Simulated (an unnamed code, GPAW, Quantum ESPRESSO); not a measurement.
# The valence band of ZrO2 as photoemission sees it

Wanted: projected DOS of ZrO2, weighted into photoemission and X-ray emission spectra, at several levels of theory.

What experiments report for this system:
- Band energy, valence band maximum below the Fermi level, linear extrapolation of XPS valence band edge: 1.53 eV (XPS valence band; pure t-ZrO2 powder with surface defects; linear extrapolation of XPS edge; defective, non-stoichiometric surface; Fermi level position depends on defects and charge compensation). “Insights Into the Sunlight-Driven Water Oxidation by Ce and Er-Doped ZrO2”, 2018, pmc:6113700.

Calculated with the unnamed code, Quantum ESPRESSO 7.5 and GPAW 26.7.0; DFT, PBE, plane-wave PAW, default files, scalar-relativistic, in the first sound run; inputs show where later runs differ.

## 1. The starting structure

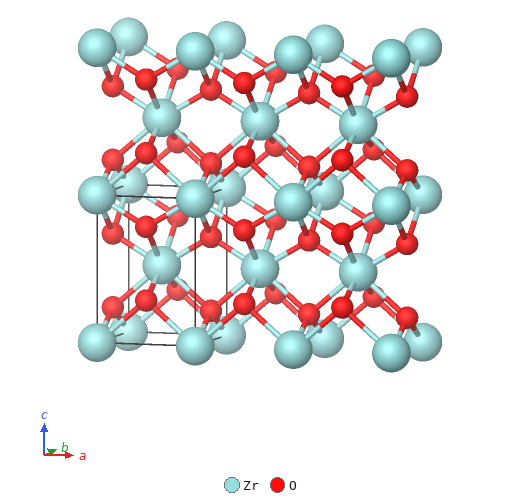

Start, viewed slightly off an axis; zirconium light teal, oxygen red. 3×1×2 cells are drawn. Some periodic images of atoms are drawn too.

Coordinates:

```cif
data_structure
_symmetry_space_group_name_H-M 'P 1'
_symmetry_Int_Tables_number 1
_cell_length_a 3.5961
_cell_length_b 3.5961
_cell_length_c 5.1770
_cell_angle_alpha 90.000
_cell_angle_beta 90.000
_cell_angle_gamma 90.000
_cell_volume 66.95
loop_
_atom_site_label
_atom_site_type_symbol
_atom_site_fract_x
_atom_site_fract_y
_atom_site_fract_z
_atom_site_occupancy
Zr1 Zr 0.50000 0.50000 0.50000 1
Zr2 Zr 0.00000 0.00000 0.00000 1
O3 O 0.50000 0.00000 0.79700 1
O4 O 0.50000 0.00000 0.29700 1
O5 O 0.00000 0.50000 0.70300 1
O6 O 0.00000 0.50000 0.20300 1
```

## 2. Self-consistent run, DOS and bands

First the ground state, then the DOS by atom and shell, which the cross sections turn into spectra. The DOS is taken on a denser mesh than the density.

File input.yaml:

```yaml
crystal:
  lattice:
    - [3.5961, 0.0, 0.0]
    - [0.0, 3.5961, 0.0]
    - [0.0, 0.0, 5.177]
  atoms:
    - { symbol: Zr, position: [0.5, 0.5, 0.5] }
    - { symbol: Zr, position: [0.0, 0.0, 0.0] }
    - { symbol: O, position: [0.5, 0.0, 0.797] }
    - { symbol: O, position: [0.5, 0.0, 0.297] }
    - { symbol: O, position: [0.0, 0.5, 0.703] }
    - { symbol: O, position: [0.0, 0.5, 0.203] }
kpoints:
  mp_grid: { grid: [8, 8, 6] }
  band_path:
    path:
      - [[0.0, 0.0, 0.0], [0.0, 0.5, 0.0], [0.5, 0.5, 0.0], [0.0, 0.0, 0.0], [0.0, 0.0, 0.5], [0.0, 0.5, 0.5], [0.5, 0.5, 0.5], [0.0, 0.0, 0.5]]
      - [[0.0, 0.5, 0.0], [0.0, 0.5, 0.5]]
      - [[0.5, 0.5, 0.0], [0.5, 0.5, 0.5]]
    npoints: 10
scf:
  occupations: { method: fermi_dirac, width: 0.02 }
  n_extra_bands: 16
hamiltonian:
  xc: pbe
  pseudopotentials: { kind: paw }
output:
  forces: true
  stress: true
  dos:
    projected: true
    de: 0.05
    e_range: [-36, 12]
    nscf_kmesh: { grid: [12, 12, 8] }
  fatbands: true
```

Run with:

```sh
dft run input.yaml --threads 4 --pin off --max-ram 12288MiB --backend cpu --events-out ev --progress --plain --runs-dir out
```

Numbers of over 12 decimals in the logs are rounded to 6 here.

Output:

```text
scf.n_extra_bands = 16 over 24 filled bands (N_el = 48.0): the run solves 40 bands
Engine: dft, x86_64-unknown-linux-gnu
Pseudopotentials: kind: paw
Pseudopotential: Zr, paw, valence charge 12, recommended cutoff 420 eV (normal), Zr.paw
Pseudopotential: O, paw, valence charge 6, recommended cutoff 420 eV (normal), O.paw
Functional definition: PBE
  parameter kappa = 0.804
  parameter beta = 0.066725
  exchange = pbe_x(kappa = kappa, mu = beta*pi^2/3)
  correlation = pbe_c(beta = beta)
Crystal: 6 atoms, lattice volume = 66.949 Å³
Basis set: ecut = 420 eV, 1297 PW (Γ), exchange–correlation on 50×50×72 points (8 copies of the dense FFT grid, shifted against one another)
Bands: 40, of which v1, the nominal top of the filled ones, is band 24 counted from 1 (23 counted from 0)
Symmetry: 16 space group operations
Space group: P42/nmc (ITA 137), of the structure as read, at distance tolerance 4.1e-5 Å
k-points: 60 of 384
Non-local potential: Zr, projectors of the file, l = 0: 3, l = 1: 2, l = 2: 2, l = 3: 2
Non-local potential: O, projectors of the file, l = 0: 2, l = 1: 2, l = 2: 1
PAW form: soft (Blöchl's): semilocal exchange-correlation on the pseudo side does not see the compensation charge
PAW one-centre angular grid: Zr, 590 points (default); XC on 64 Gauss nodes
PAW one-centre angular grid: O, 110 points (default); XC on 64 Gauss nodes
Initial density: superposition of atomic densities (neutral atoms: chi_scale 0, normalization atom), corrected by the library's trained network
Initial wavefunctions: pseudopotential atomic-orbital guess
Functional: x = pbe(κ = 0.804, μ = 0.219515), c = pbe(β = 0.066725)
SCF iter   1: F=—  HF=-10647.804228 eV  |F-HF|=—  |Δ(HF+E_count)|=         —  Δρ=3.23e-3  dr2=1.55e-3  ethr=1.77e-3  ⟨swp⟩=6.0  Hψ=10095  notcnv=0  defer=86
preconditioner: auto → Resta (q_TF=auto, 2.581 Å⁻¹)  ε∞=3.1  [insulator: Δε(μ)=4.025 eV  Ē_g=20.626 eV  σ=0.020 eV  W_gap=1.00  n_scr=20 (ndim 8)  ℏωp=30.1 eV  f_vac=0.019  D(μ)=0.00/eV (n_scr^D=0)  ε∞_Penn≈3.1]
SCF iter   2: F=—  HF=-10647.803914 eV  |F-HF|=—  |Δ(HF+E_count)|=   3.14e-4  Δρ=1.63e-3  dr2=3.98e-4  ethr=3.22e-6  ⟨swp⟩=2.0  Hψ=4323  notcnv=0  defer=507
SCF iter   3: F=—  HF=-10647.804143 eV  |F-HF|=—  |Δ(HF+E_count)|=   2.28e-4  Δρ=1.86e-4  dr2=1.13e-5  ethr=8.30e-7  ⟨swp⟩=2.7  Hψ=3296  notcnv=0  defer=507
SCF iter   4: F=—  HF=-10647.804179 eV  |F-HF|=—  |Δ(HF+E_count)|=   3.60e-5  Δρ=7.55e-5  dr2=2.59e-6  ethr=2.36e-8  ⟨swp⟩=2.0  Hψ=2678  notcnv=0  defer=507
SCF iter   5: F=—  HF=-10647.804179 eV  |F-HF|=—  |Δ(HF+E_count)|=   4.65e-7  Δρ=1.97e-5  dr2=1.22e-7  ethr=5.40e-9  ⟨swp⟩=2.0  Hψ=2636  notcnv=0  defer=507
SCF iter   6: F=-10647.804180 eV  HF=-10647.804180 eV  |F-HF|=9.45e-9  |Δ(HF+E_count)|=   1.28e-7  Δρ=5.43e-6  dr2=1.21e-8  ethr=2.08e-10  ⟨swp⟩=9.0  Hψ=10327  notcnv=0
SCF 1 converged in 6 iterations: F = -10647.804180 eV  dr2 = 1.21e-8
  greatest PAW one-centre occupation: 0.995 electrons in one spin orbital (limit 2), on the Zr atom at site 1 (counted from 0), in its partial waves of l = 0
NSCF: frozen V_eff on 93 k-points
NSCF: frozen V_eff on 140 k-points
SCF converged after 6 iterations
Free energy (F): -10647.804180 eV
Harris-Foulkes:  -10647.804180 eV  (|F-HF|=9.45e-9)
Internal energy: -10647.804180 eV  (E = F + TS)
E sigma→0 (E₀):  -10647.804180 eV
Fermi energy:    13.352070 eV
--- Per-component energies (eV) ---
  E_band       = -136.134619
  E_kinetic    = 1376.651036
  E_local      = -2327.263775  (includes V_loc(G=0)·N_el)
  E_nonlocal   = 342.947000
  E_hartree    = 768.890603
  E_xc         = -624.170680
  E_vxc        = -765.989948  (∫ρ·V_xc dr)
  E_paw        = -6537.998018  (= ΣΔE_a)
  E_vpaw       = -300.269576  (= ΣTr[D̂ρ^β])
  E_aug_tail   = 0.010059  (compensation charges beyond the density's cutoff)
  E_ewald      = -3646.870405
  E_smearing   = -0.000000  (= −TS)
  E_closure    = 0.000000  (closes the sum)
  Σ components = -10647.804180   (vs F -10647.804180, Δ=0.00e0)
--- Forces (eV/Å), atoms counted from 1 ---
  atom   1  Zr     0.00000000     0.00000000     0.00000000
  atom   2  Zr     0.00000000     0.00000000    -0.00000000
  atom   3  O      0.00000000     0.00000000     0.04083317
  atom   4  O      0.00000000     0.00000000     0.04083317
  atom   5  O      0.00000000     0.00000000    -0.04083317
  atom   6  O      0.00000000     0.00000000    -0.04083317
  max |Σ_I F_I| component: 8.33e-17 eV/Å
--- Stress (GPa, compression-positive) ---
        4.962225       0.000000       0.000000
        0.000000       4.962225       0.000000
        0.000000       0.000000       5.902254
  P = ⅓ Tr σ = 5.2756 GPa (52.756 kbar)
--- Band table (eV; the first three rows and the last of 60) ---
  k-point 0: bands = [... 20 lower, 10.7765, 11.2026, 11.2026, 11.2038, 15.3341, 15.8582, 16.4435, 16.5867, ... 12 higher]
  k-point 1: bands = [... 20 lower, 10.3315, 10.7946, 11.2245, 11.2245, 15.4051, 15.9661, 16.4772, 16.4860, ... 12 higher]
  k-point 2: bands = [... 20 lower, 10.6722, 10.6722, 11.2683, 11.2683, 15.6066, 16.2263, 16.2285, 16.5412, ... 12 higher]
  k-point 59: bands = [... 20 lower, 9.9349, 9.9349, 11.2838, 11.2838, 16.4900, 16.4900, 16.8983, 16.8983, ... 12 higher]
```

Run time: 12 s. Hardware: 4 threads of Intel Xeon Platinum 8488C (Sapphire Rapids), shared host; peak memory 0.58 GiB.

Reading the cycles: dr2 is the Hartree energy of the density residual (eV), the measure of convergence; HF is the Harris–Foulkes estimate of the energy, which meets the free energy F at convergence.

This step gave:

```
free energy                                    : -10647.8042 eV
Fermi energy                                   : 13.35 eV
symmetry operations                            : 16
pressure                                       : 5.276 GPa
gap on the k-mesh                              : 4.020 eV
zero of energy                                 : valence-band maximum
share of occupied states in no projected shell : 0.0042 of the occupied states in the window
gap on the path                                : 4.013 eV
least direct gap on the path                   : 4.130 eV
valence top on path                            : 0.0071 eV
```

Electronic bands along the path, in eV, zero at the valence-band maximum; v1 is the highest filled band, c1 the lowest empty one:

| point | v4 | v3 | v2 | v1 | c1 | c2 | c3 | c4 |
| --- | --- | --- | --- | --- | --- | --- | --- | --- |
| Γ | -0.54 | -0.11 | -0.11 | -0.11 | 4.02 | 4.54 | 5.13 | 5.27 |
| X | -1.44 | -1.44 | -0.11 | -0.11 | 4.44 | 4.44 | 5.39 | 5.39 |
| M | -0.85 | -0.85 | -0.29 | -0.29 | 5.13 | 5.13 | 5.34 | 5.34 |
| Γ | -0.54 | -0.11 | -0.11 | -0.11 | 4.02 | 4.54 | 5.13 | 5.27 |
| Z | -0.49 | -0.49 | -0.02 | -0.02 | 4.59 | 4.59 | 5.16 | 5.16 |
| R | -1.27 | -1.27 | -0.90 | -0.90 | 4.56 | 4.56 | 4.82 | 4.82 |
| A | -1.38 | -1.38 | -0.03 | -0.03 | 5.18 | 5.18 | 5.58 | 5.58 |
| Z | -0.49 | -0.49 | -0.02 | -0.02 | 4.59 | 4.59 | 5.16 | 5.16 |
| jump to X | -1.44 | -1.44 | -0.11 | -0.11 | 4.44 | 4.44 | 5.39 | 5.39 |
| R | -1.27 | -1.27 | -0.90 | -0.90 | 4.56 | 4.56 | 4.82 | 4.82 |
| jump to M | -0.85 | -0.85 | -0.29 | -0.29 | 5.13 | 5.13 | 5.34 | 5.34 |
| A | -1.38 | -1.38 | -0.03 | -0.03 | 5.18 | 5.18 | 5.58 | 5.58 |

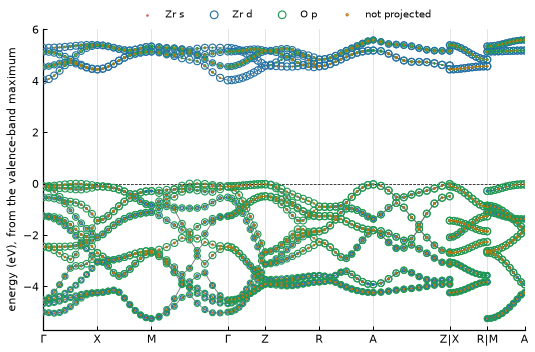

Electronic bands along the path; dots are coloured as in the legend, and their area grows with the weight.

The DOS has structure finer than the step of the table below, so its rows give means over 2.5 eV, whole bins alone (the curve runs from -27.5 to 14.0 eV). Peaks (eV: height): total -25.83: 18.7, -25.43: 30.9, -15.73: 14.7, 5.27: 12.9; O 2p -4.03: 6.26, -3.43: 5.31, -0.93: 7.21, -0.23: 6.88; Zr 4d -4.03: 2.56, 5.27: 10.6, 6.57: 5.67, 8.17: 4.02; Zr 5s -25.83: 0.198, -16.53: 0.438, 7.77: 0.423, 10.57: 0.452; Zr 5p -15.73: 0.852, -4.03: 0.113.

Table of DOS by E, zero at the valence-band maximum; means over each step; values in states/eV/cell:

| E (eV) | total | O 2p | Zr 4d | Zr 5s | Zr 5p | O 2s | Zr 4p |
| --- | --- | --- | --- | --- | --- | --- | --- |
| -25.0 | 4.80 | 0.106 | 0.0218 | 0.0213 | 0 | 0.114 | 4.54 |
| -22.5 | 0 | 0 | 0 | 0 | 0 | 0 | 0 |
| -20.0 | 0 | 0 | 0 | 0 | 0 | 0 | 0 |
| -17.5 | 0.888 | 0.00453 | 0.0749 | 0.130 | 0.0345 | 0.642 | 0 |
| -15.0 | 2.31 | 0.00564 | 0.235 | 0.0389 | 0.118 | 1.91 | 0 |
| -12.5 | 0 | 0 | 0 | 0 | 0 | 0 | 0 |
| -10.0 | 0 | 0 | 0 | 0 | 0 | 0 | 0 |
| -7.5 | 0 | 0 | 0 | 0 | 0 | 0 | 0 |
| -5.0 | 2.00 | 1.37 | 0.556 | 0.0425 | 0.0216 | 0.00636 | 0 |
| -2.5 | 4.53 | 3.65 | 0.639 | 0.0934 | 0.0512 | 0.0522 | 0 |
| 0.0 | 3.08 | 2.76 | 0.226 | 0.0168 | 0.0225 | 0.0193 | 0 |
| 2.5 | 0 | 0 | 0 | 0 | 0 | 0 | 0 |
| 5.0 | 3.20 | 0.376 | 2.74 | 0.0229 | 0.00161 | 0.0230 | 0 |
| 7.5 | 3.99 | 0.685 | 2.67 | 0.107 | 0.00820 | 0.301 | 0 |
| 10.0 | 1.74 | 0.373 | 0.675 | 0.298 | 0.00197 | 0.0446 | 0 |
| 12.5 | 0.748 | 0.0232 | 0.0204 | 0.129 | 4.2e-4 | 0.00907 | 0 |

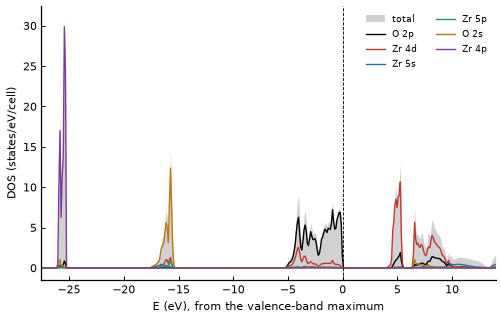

DOS, plotted against E.

Simulated valence spectra by photon energy, shown to 13 eV, since a deeper line would dwarf them at some energies; the 100 % can be that line's tail at the edge; this run's widths, added to any smearing of the DOS itself: Gaussian 0.45 eV, Lorentzian 0.2 eV plus 0.03 an eV of depth. Intensity against binding energy, zero at the valence-band maximum; values in % of the maximum within 13 eV:

| binding energy (eV) | 21.2 eV | 150 eV | 1486.7 eV | 5414.7 eV |
| --- | --- | --- | --- | --- |
| 0 | 44.8 | 47.7 | 21.8 | 21.5 |
| 2 | 63.5 | 62.1 | 49.2 | 60.4 |
| 4 | 96.4 | 74.2 | 99.3 | 99.6 |
| 6 | 2.77 | 2.53 | 4.94 | 9.32 |
| 8 | 0.741 | 1.05 | 3.79 | 9.31 |
| 10 | 0.358 | 1.03 | 5.03 | 12.9 |
| 12 | - | 1.77 | 8.90 | 22.2 |

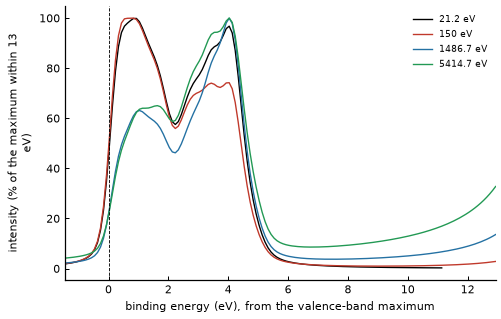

Intensity against binding energy.

Maxima picked by a test of local sharpness, so broad peaks and shoulders can be missing; peaks within 0.45 eV of a curve's cut are left out. Valence peaks, by row:

| photon energy (eV) | binding energy (eV) | height (% of the maximum within 13 eV) | main shell | its share (%) |
| --- | --- | --- | --- | --- |
| 21.2 | 4.007 | 96.9 | O 2p | 60.78 |
| 21.2 | 0.9073 | 100 | O 2p | 84.41 |
| 150 | 25.56 | 48.65 | Zr 4p | 83.84 |
| 150 | 15.91 | 124 | O 2s | 97.48 |
| 150 | 4.007 | 74.42 | O 2p | 89.21 |
| 150 | 3.457 | 74.02 | O 2p | 90.82 |
| 150 | 0.8073 | 100 | O 2p | 95.7 |
| 150 | 0.6073 | 99.9 | O 2p | 96.28 |
| 1487 | 25.56 | 1741 | Zr 4p | 98.73 |
| 1487 | 15.91 | 496.1 | O 2s | 92.46 |
| 1487 | 4.057 | 100 | Zr 4d | 77.19 |
| 1487 | 1.007 | 63.13 | Zr 4d | 51.12 |
| 5415 | 25.56 | 5715 | Zr 4p | 99.15 |
| 5415 | 15.91 | 1071 | O 2s | 93.18 |
| 5415 | 4.007 | 100 | Zr 4d | 62.7 |
| 5415 | 1.607 | 65.04 | Zr 4d | 36.86 |

The intensity has structure finer than the step of the table below, so its rows give means over 2.5 eV, whole bins alone (the curve runs from -27.5 to 1.47 eV). Peaks (eV: height): Zr L-beta2 -16.03: 30.7, -3.83: 100.0; O K -4.03: 69.9, -0.43: 99.7; O K, E along x -3.43: 72.8, -0.93: 98.6; O K, E along y -3.43: 72.8, -0.93: 98.6; O K, E along z -4.13: 72.1, -0.33: 114.

Shapes are the site's partial DOS without matrix elements, which overweights lines from ligand s bands. Intensity against emission energy less the core level's binding energy, zero at the valence-band maximum; means over each step; values in % of the unpolarised maximum:

| emission energy less the core level's binding energy (eV) | Zr L-beta2 | O K | O K, E along x | O K, E along y | O K, E along z |
| --- | --- | --- | --- | --- | --- |
| -25.0 | 2.06 | 1.41 | 1.48 | 1.48 | 1.25 |
| -22.5 | 1.44 | 0.122 | 0.128 | 0.128 | 0.111 |
| -20.0 | 2.81 | 0.0683 | 0.0696 | 0.0696 | 0.0656 |
| -17.5 | 14.2 | 0.142 | 0.141 | 0.141 | 0.145 |
| -15.0 | 18.7 | 0.180 | 0.177 | 0.177 | 0.185 |
| -12.5 | 4.39 | 0.138 | 0.138 | 0.138 | 0.137 |
| -10.0 | 3.88 | 0.248 | 0.248 | 0.248 | 0.247 |
| -7.5 | 8.85 | 0.678 | 0.677 | 0.677 | 0.679 |
| -5.0 | 56.3 | 24.3 | 23.8 | 23.8 | 25.3 |
| -2.5 | 74.1 | 64.2 | 66.1 | 66.1 | 60.5 |
| 0.0 | 31.0 | 48.6 | 46.8 | 46.8 | 52.3 |

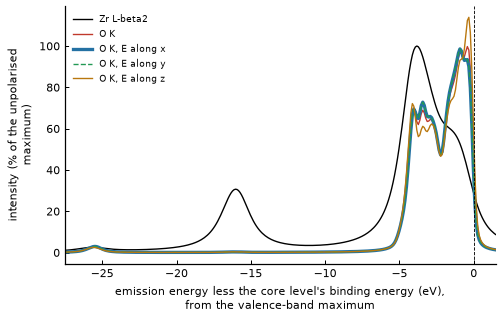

Intensity, plotted against emission energy less the core level's binding energy.

The broadened DOS, unweighted empty DOS has structure finer than the step of the table below, so its rows give means over 1 eV, whole bins alone (the curve runs from -0.932 to 13.4 eV). Peaks (eV: height): 5.1: 9.18, 8.3: 5.05.

Broadened DOS, unweighted empty DOS against E, zero at the valence-band maximum; means over each step:

| E (eV) | broadened DOS, unweighted empty DOS (states/eV/cell) |
| --- | --- |
| 3 | 4.8e-5 |
| 4 | 0.639 |
| 5 | 6.91 |
| 6 | 1.08 |
| 7 | 3.85 |
| 8 | 4.33 |
| 9 | 3.18 |
| 10 | 1.36 |
| 11 | 1.26 |
| 12 | 0.977 |

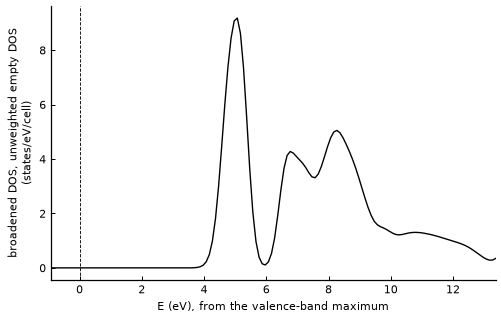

Broadened DOS, unweighted empty DOS, plotted against E.

Recipe: projected DOS times atomic cross section and asymmetry factor (linear light, 0° from the polarisation), occupied states only, Fermi edge at 300 K, a Lorentzian width of 0.2 eV growing by 0.03 eV per eV of binding energy, and a resolution of 0.45 eV. Curves are cut 10 eV under the photon energy, above any shell that the free atom's threshold puts out of reach, or at the lower edge of the window: 11.2 eV at 21.2 eV, 27.6 eV at 150 eV, 27.6 eV at 1486.7 eV and 27.6 eV at 5414.7 eV. Matrix elements of the solid and inelastic losses aren't modelled, nor non-dipole terms, which matter above 3 keV.

How the area divides among the shells (%):

| shell | 21.2 eV | 150 eV | 1486.7 eV | 5414.7 eV |
| --- | --- | --- | --- | --- |
| Zr 4p | 0.0 | 10.9 | 72.1 | 81.8 |
| Zr 4d | 23.7 | 3.2 | 5.6 | 1.6 |
| O 2s | 0.0 | 33.2 | 19.7 | 14.8 |
| O 2p | 76.3 | 52.3 | 1.9 | 0.3 |

At this lattice the functional leaves a pressure of 5.3 GPa, which widens the bands against the functional's own equilibrium.

[end of part 1 of 9]

[Logs are printed without paths, hosts, clocks, repeated set-up lines and the standing remarks that a program may print on its own settings, such as how far it seeks lower states.]

[Hosts, paths, dates, database ids (printed as entryN), source tags and the programs' standing remarks are cut or masked in the printed files.]

[Maps of the electrostatic potential energy from the unnamed code leave out the sawtooth potential of an applied field or a dipole correction, so their vacuum need not be flat; work functions include it.]

[Peak lists hold at most the 14 tallest peaks of each spectrum; further lines can be left out.]
